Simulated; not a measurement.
# AlCu₃ in the zone of its parent lattice

AlCu₃ in the cubic space group Fm3̄m, with a = 5.776 Å. Its primitive cell is four times as large as that of a simpler lattice with one atom a cell, if the elements that take turns on its sites are counted as one. Each dot is a state; its area is the share of a small-cell state that it holds at that k. Calculated with the r²SCAN functional (a plane-wave cutoff of 500 eV and 10 × 10 × 10 k-points). Zero is the Fermi level. Labels are those of the small cell's zone, taken as ideal.

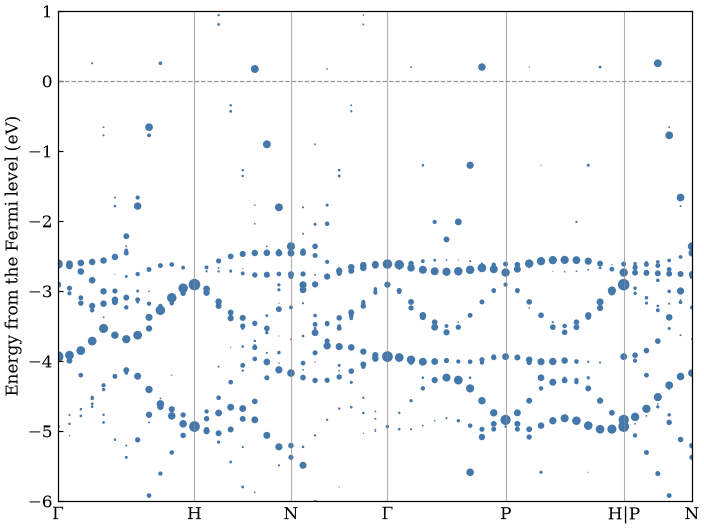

Levels that hold at least 0.8 of a state, those at one energy counted together, carry 33 % of the filled weight down to −5.0 eV, fragments under one half 35 %. Some bands run through, others break up into pieces. Deeper bands aren't counted, and may be mixed less or more.

**Why are some of the bands faint?** The true cell is four times as large, so four wave vectors of the small cell fold onto one, and the order mixes their states. A state's shares over them add up to one. A state that is faint here has its weight at the others.

Spin–orbit coupling is left out. The run says nothing on whether this crystal structure is the stable one.

The run (SCF, states at listed k-points, bands and DOS, r2SCAN, AlCu3, 4 atoms, k-mesh 10×10×10, cutoff 500 eV, dense mesh 14×14×14) took 9.8 s on 4 threads of Arm Neoverse V1, shared host.
